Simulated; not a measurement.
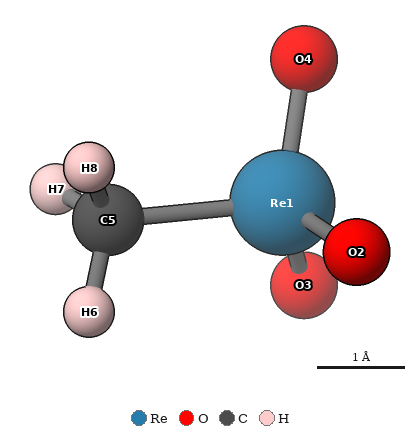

Fig. 1: The starting structure (ball-and-stick view, seen at a tilt; atoms are numbered from 1 in the order of the input). Sticks mark near contacts.

## CH3O3Re (charge −1): geometry relaxation (part 1 of 2)

CH3O3Re, charge −1, multiplicity 2, computed with UKS PBE0-D4/def2-SVPD.

The geometry: PBE0-D4/def2-SVP start. Figures and captions count atoms from 1; the log counts them from 0 in places.

What the program printed:
```
Functional definition: PBE0
  name "PBE0"
  cite "Adamo & Barone, J. Chem. Phys. 110, 6158 (1999) doi:10.1063/1.478522"
  cite "Perdew, Burke & Ernzerhof, Phys. Rev. Lett. 77, 3865 (1996) doi:10.1103/PhysRevLett.77.3865"
  parent pbe
  parameter a = 0.25
  parameter kappa = 0.804
  parameter beta = 0.06672455060314922
  exchange = (1 - a)*pbe_x(kappa = kappa, mu = beta*pi^2/3) + a*exact_x
  correlation = pbe_c(beta = beta)
these checks for a lower state are left out or cut short: starts
1266 factors; their error is unknown
mean field evaluation 1: about -9332.9787 eV, gradient 6.3e1 eV
mean field evaluation 2: about -9248.1212 eV, gradient 1.6e2 eV
mean field evaluation 4: about -9347.2772 eV, gradient 8.7e0 eV
mean field evaluation 8: about -9347.5901 eV, gradient 2.7e-1 eV
mean field evaluation 16: about -9347.6645 eV, gradient 7.2e-3 eV
mean field evaluation 32: about -9347.6664 eV, gradient 2.6e-5 eV
mean field -9347.66639257 eV, -343.5204038511 hartree, gradient 5.2e-8 eV, S^2 0.756791; 0 other end points of the search recorded, 0 dependent functions left out
the calculation of the forces begins
reference -9347.66642722 eV, -343.5204051244 hartree; 25, 24 occupied and 123, 124 virtual orbitals, 1266 factors
relax step   1: F+E_penalty+E_count = -9347.85154902 eV  Δ(F+E_penalty+E_count) = +0.000e0 eV  max|allowed force component| = 3.988e0 eV/Å  Δτ_max = 0.0000 Å  (195 SCF iters, accepted)
these checks for a lower state are left out or cut short: starts, cluster_reference, orbital_swaps, neighbouring_geometries, increment
1266 factors; their error is unknown
mean field evaluation 64: about -9348.0984 eV, gradient 2.1e-5 eV
mean field -9348.09842016 eV, -343.5362805722 hartree, gradient 2.1e-5 eV, S^2 0.759920; 0 other end points of the search recorded, 0 dependent functions left out
[... from here on the field's lines of each further geometry are left out, up to the last ...]
relax step   2: F+E_penalty+E_count = -9348.27935546 eV  Δ(F+E_penalty+E_count) = -4.278e-1 eV  max|allowed force component| = 1.756e-1 eV/Å  Δτ_max = 0.0957 Å  (56 SCF iters, accepted)
relax step   3: F+E_penalty+E_count = -9348.29501192 eV  Δ(F+E_penalty+E_count) = -1.566e-2 eV  max|allowed force component| = 2.660e-1 eV/Å  Δτ_max = 0.0513 Å  (53 SCF iters, accepted)
relax step   4: F+E_penalty+E_count = -9348.29711447 eV  Δ(F+E_penalty+E_count) = -2.103e-3 eV  max|allowed force component| = 3.977e-2 eV/Å  Δτ_max = 0.0208 Å  (50 SCF iters, accepted)
relax step   5: F+E_penalty+E_count = -9348.29734630 eV  Δ(F+E_penalty+E_count) = -2.318e-4 eV  max|allowed force component| = 2.394e-2 eV/Å  Δτ_max = 0.0105 Å  (50 SCF iters, accepted)
relax step   6: F+E_penalty+E_count = -9348.29736652 eV  Δ(F+E_penalty+E_count) = -2.021e-5 eV  max|allowed force component| = 1.700e-2 eV/Å  Δτ_max = 0.0018 Å  (54 SCF iters, accepted)
relax step   7: F+E_penalty+E_count = -9348.29740132 eV  Δ(F+E_penalty+E_count) = -3.480e-5 eV  max|allowed force component| = 4.170e-2 eV/Å  Δτ_max = 0.0036 Å  (54 SCF iters, accepted)
relax step   8: F+E_penalty+E_count = -9348.28797335 eV  Δ(F+E_penalty+E_count) = +9.428e-3 eV  max|allowed force component| = 8.815e-1 eV/Å  Δτ_max = 0.1959 Å  (61 SCF iters, rejected (line search))
relax step   9: F+E_penalty+E_count = -9348.29831578 eV  Δ(F+E_penalty+E_count) = -9.145e-4 eV  max|allowed force component| = 1.254e-1 eV/Å  Δτ_max = 0.0201 Å  (54 SCF iters, accepted)
relax step  10: F+E_penalty+E_count = -9348.30444768 eV  Δ(F+E_penalty+E_count) = -6.132e-3 eV  max|allowed force component| = 3.456e-1 eV/Å  Δτ_max = 0.0691 Å  (61 SCF iters, accepted)
relax step  11: F+E_penalty+E_count = -9348.30792161 eV  Δ(F+E_penalty+E_count) = -3.474e-3 eV  max|allowed force component| = 5.181e-1 eV/Å  Δτ_max = 0.1457 Å  (56 SCF iters, accepted)
relax step  12: F+E_penalty+E_count = -9348.31442809 eV  Δ(F+E_penalty+E_count) = -6.506e-3 eV  max|allowed force component| = 2.293e-1 eV/Å  Δτ_max = 0.0760 Å  (58 SCF iters, accepted)
relax step  13: F+E_penalty+E_count = -9348.31941603 eV  Δ(F+E_penalty+E_count) = -4.988e-3 eV  max|allowed force component| = 1.698e-1 eV/Å  Δτ_max = 0.0376 Å  (50 SCF iters, accepted)
relax step  14: F+E_penalty+E_count = -9348.32212439 eV  Δ(F+E_penalty+E_count) = -2.708e-3 eV  max|allowed force component| = 9.982e-2 eV/Å  Δτ_max = 0.0111 Å  (51 SCF iters, accepted)
relax step  15: F+E_penalty+E_count = -9348.32405253 eV  Δ(F+E_penalty+E_count) = -1.928e-3 eV  max|allowed force component| = 3.738e-1 eV/Å  Δτ_max = 0.0765 Å  (53 SCF iters, accepted)
relax step  16: F+E_penalty+E_count = -9348.32625739 eV  Δ(F+E_penalty+E_count) = -2.205e-3 eV  max|allowed force component| = 6.344e-2 eV/Å  Δτ_max = 0.0339 Å  (52 SCF iters, accepted)
the calculation of the forces begins
reference -9348.14417539 eV, -343.5379620460 hartree; 25, 24 occupied and 123, 124 virtual orbitals, 1266 factors
relax step  17: F+E_penalty+E_count = -9348.32640651 eV  Δ(F+E_penalty+E_count) = -1.491e-4 eV  max|allowed force component| = 1.223e-2 eV/Å  Δτ_max = 0.0057 Å  (52 SCF iters, accepted)
```

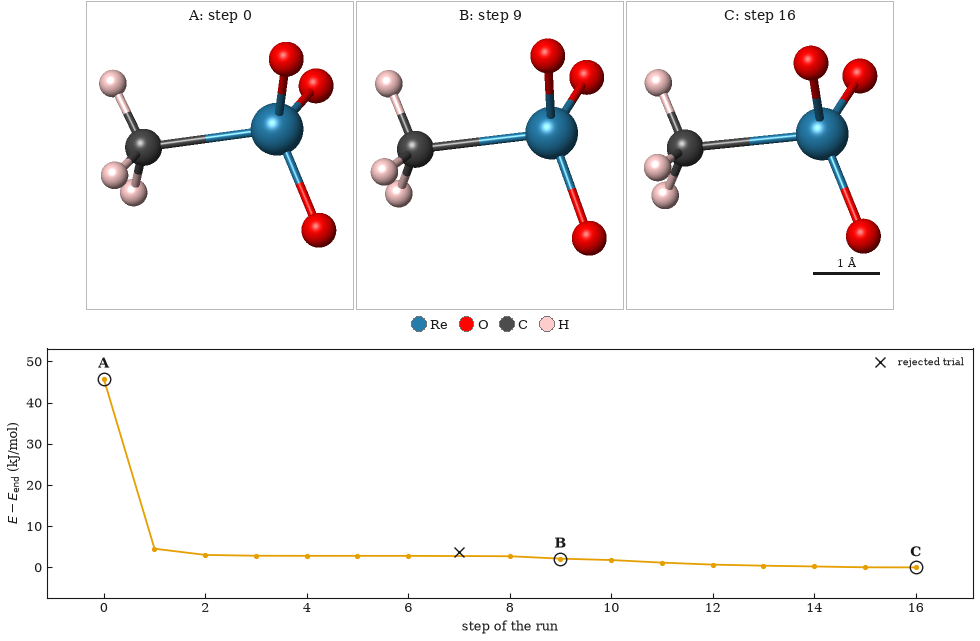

Fig. 2: Frames of the relaxation (ball-and-stick view, seen at a tilt) above the curves, on which the letters mark them (the first geometry is step 0 here and step 1 in the log).

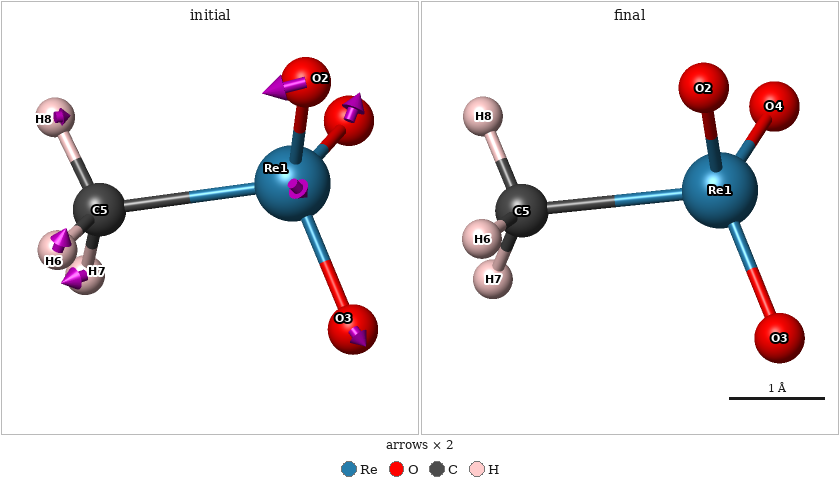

Fig. 3: Before (left) and after (right) the relaxation, at one scale (ball-and-stick view, seen at a tilt). The pink arrows give the displacements, magnified 2 times. O2 moves most after the best rigid fit: 0.24 Å. Largest moves by element: O 0.24 Å, H 0.15 Å, Re 0.14 Å, C 0.03 Å. Distances before and after: Re1–O2 1.697 → 1.780 Å, Re1–O3 1.697 → 1.739 Å, Re1–C5 2.071 → 2.104 Å. Among the angles that change: O2–Re1–C5 105.9° → 92.3°, O3–Re1–O4 112.8° → 123.0°, Re1–C5–H7 109.1° → 114.1°. The energy falls by 45.8 kJ/mol in 16 geometry steps. Largest force component: 4 eV/Å at the start, 0.012 eV/Å at the end. The line search rejected the trial step at point 7 (counted from 0) and went back. (Atoms are counted from 1 in the order of the input.)

```
these checks for a lower state are left out or cut short: starts
1266 factors; their error is unknown
mean field -9348.14414094 eV, -343.5379607799 hartree, gradient 2.6e-5 eV, S^2 0.756718; 0 other end points of the search recorded, 0 dependent functions left out
the calculation of the forces begins
reference -9348.14417539 eV, -343.5379620460 hartree; 25, 24 occupied and 123, 124 virtual orbitals, 1266 factors
Total energy: -9348.32644096 eV, -343.5446601821 hartree
Atom 0 at     0.520363     0.896135     0.212986 Å, force     0.008308    -0.010758    -0.012228 eV/Å
Atom 1 at     0.297887     0.555114     1.945499 Å, force     0.000148     0.000633     0.002298 eV/Å
Atom 2 at     2.180366     0.705857    -0.269572 Å, force     0.002148     0.002259     0.004987 eV/Å
Atom 3 at    -0.461305     2.247687    -0.277632 Å, force    -0.004483     0.001009     0.000458 eV/Å
Atom 4 at    -0.487577    -0.862551    -0.351093 Å, force    -0.006419     0.001839    -0.000678 eV/Å
Atom 5 at    -0.041596    -1.716005     0.183509 Å, force     0.000280     0.004939    -0.000982 eV/Å
Atom 6 at    -0.478077    -1.057433    -1.435111 Å, force     0.002390     0.005221     0.005384 eV/Å
Atom 7 at    -1.530060    -0.768813    -0.008586 Å, force    -0.002372    -0.005142     0.000761 eV/Å
Dipole moment:    -0.155183    -0.284870    -0.374507 e Å
Checks for a lower state left out: starts
```

Trajectory as extended XYZ (Å, eV, eV/Å), 17 frames, from step=1 to step=17:
```
8
Properties=species:S:1:pos:R:3:forces:R:3 step=1 energy=-9347.85155
Re    0.4696    0.8173    0.3212    1.5425  -2.0935  -1.7038
O     0.3761    0.7729    2.0153   -0.9201   0.2216   3.9876
O     2.0624    0.6955   -0.2518    2.1829  -0.5346  -0.9918
O    -0.3704    2.1312   -0.3484   -2.4966   3.0857  -0.9996
C    -0.5068   -0.8822   -0.3466    0.0055  -0.2361  -0.1375
H    -0.0036   -1.7720    0.0617   -0.1512  -0.2033  -0.0322
H    -0.4746   -0.9074   -1.4466   -0.1677  -0.1756  -0.0853
H    -1.5527   -0.8554   -0.0048    0.0047  -0.0641  -0.0374
8
Properties=species:S:1:pos:R:3:forces:R:3 step=2 energy=-9348.27936
Re    0.5326    0.8497    0.3195    0.1353  -0.0742  -0.0950
O     0.3076    0.7983    2.0701   -0.1258  -0.0019  -0.1732
O     2.1503    0.6817   -0.2871   -0.0923  -0.0828  -0.0159
O    -0.4470    2.1727   -0.3191   -0.0306  -0.1755   0.1264
C    -0.4729   -0.8899   -0.3620    0.0738   0.0341  -0.0061
H    -0.0471   -1.8311    0.0344    0.0039   0.1756   0.0439
H    -0.5157   -0.9738   -1.4645    0.0289   0.1321   0.1258
H    -1.5077   -0.8076    0.0087    0.0067  -0.0073  -0.0059
8
Properties=species:S:1:pos:R:3:forces:R:3 step=3 energy=-9348.29501
Re    0.5505    0.8478    0.3121   -0.2660   0.0161   0.0806
O     0.2743    0.7632    2.0553    0.0477   0.0330  -0.1355
O     2.1577    0.6408   -0.3126    0.0013  -0.0120  -0.0046
O    -0.4776    2.1347   -0.3267    0.1131  -0.0841   0.0643
C    -0.4725   -0.8663   -0.3484    0.0637  -0.0736  -0.0633
H    -0.0246   -1.7908    0.0567   -0.0298   0.0651  -0.0163
H    -0.4964   -0.9284   -1.4507   -0.0023   0.0137   0.0730
H    -1.5114   -0.8010    0.0142    0.0725   0.0418   0.0017
8
Properties=species:S:1:pos:R:3:forces:R:3 step=4 energy=-9348.29711
Re    0.5387    0.8446    0.3135   -0.0265   0.0340   0.0121
O     0.2750    0.7741    2.0565    0.0060  -0.0102  -0.0124
O     2.1424    0.6270   -0.3156    0.0398   0.0118  -0.0026
O    -0.4742    2.1432   -0.3183    0.0127  -0.0204   0.0002
C    -0.4670   -0.8702   -0.3524   -0.0180  -0.0287  -0.0104
H    -0.0200   -1.7920    0.0552   -0.0150   0.0205  -0.0060
H    -0.4923   -0.9301   -1.4531   -0.0046   0.0021   0.0256
H    -1.5026   -0.7965    0.0142    0.0057  -0.0093  -0.0065
8
Properties=species:S:1:pos:R:3:forces:R:3 step=5 energy=-9348.29735
Re    0.5408    0.8442    0.3122   -0.0197   0.0239  -0.0007
O     0.2756    0.7705    2.0547    0.0002  -0.0027  -0.0018
O     2.1478    0.6354   -0.3125    0.0158  -0.0048  -0.0033
O    -0.4735    2.1409   -0.3202    0.0057  -0.0107   0.0063
C    -0.4684   -0.8707   -0.3523    0.0035  -0.0132  -0.0077
H    -0.0233   -1.7927    0.0555   -0.0053   0.0059   0.0005
H    -0.4954   -0.9319   -1.4523   -0.0025   0.0019   0.0070
H    -1.5036   -0.7958    0.0148    0.0024  -0.0004  -0.0004
```

Run time: the PBE0-D4/def2-SVPD relaxation behind this (8 atoms in its input) took 1.7 min of wall time on 4 threads of Arm Neoverse V1. Launch command: `dft run in.yaml --threads 4 --pin off --events-out ev --progress --plain --max-ram 3916MiB`. The host was shared with other jobs. The program was a development build.
